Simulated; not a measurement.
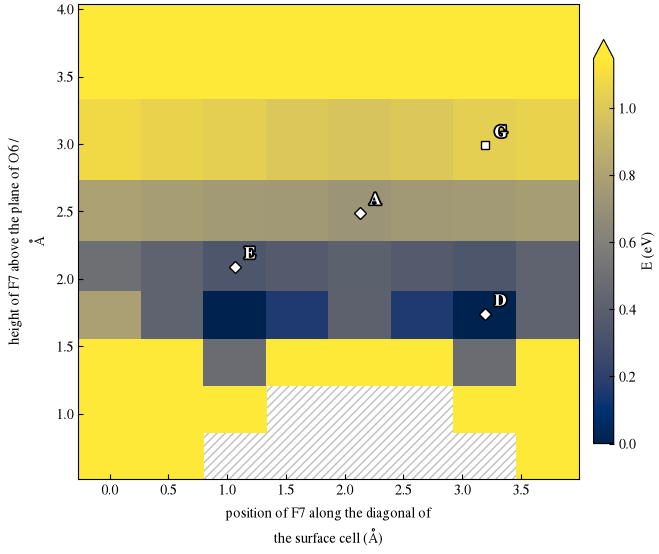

F on a MgO(100) slab cut from the Fm-3m phase, its upper half relaxed before the scan (6 atoms of substrate and one adsorbate in a 1 × 1 cell). F is moved along a line over the surface and along the normal, above a rigid substrate. The first coordinate is: position of F7 along the diagonal of the surface cell, from above O6; the second: height of F7 above the plane of O6. The grid has 8 × 8 points; 35 points were computed and 21 follow by symmetry. At 8 points there is no value (left out of the scan, as a rule where atoms come close). Points are written as (first, second). Energies are in eV, from the lowest grid point. Energies and slopes of some neighbouring points disagree (a jump in structure or state, or too coarse a mesh). Theory: DFT PBE, scalar-relativistic, plane waves, PAW. Settings: cutoff 420 eV, k-mesh 9×9×1, gaussian smearing 0.05 eV, spin-polarised.

Drawn: one coloured cell a grid point, one colour for all values above the top of the scale, hatched blanks where no value was computed, lettered points.

> Rank the lettered points by energy, lowest first.

D (0.0 eV), E (0.34 eV), A (0.7 eV), G (1.0 eV).

PAW datasets: the set soft_1.

Timing: the run behind this (7 atoms in its input) took 40 min of wall time on one thread of Arm Neoverse V2. Command: `dft run input.yaml --threads 1 --pin off --max-ram 3072MiB --backend cpu --events-out ev --progress --plain --runs-dir out`. The host was shared with other jobs. The program was a development build.
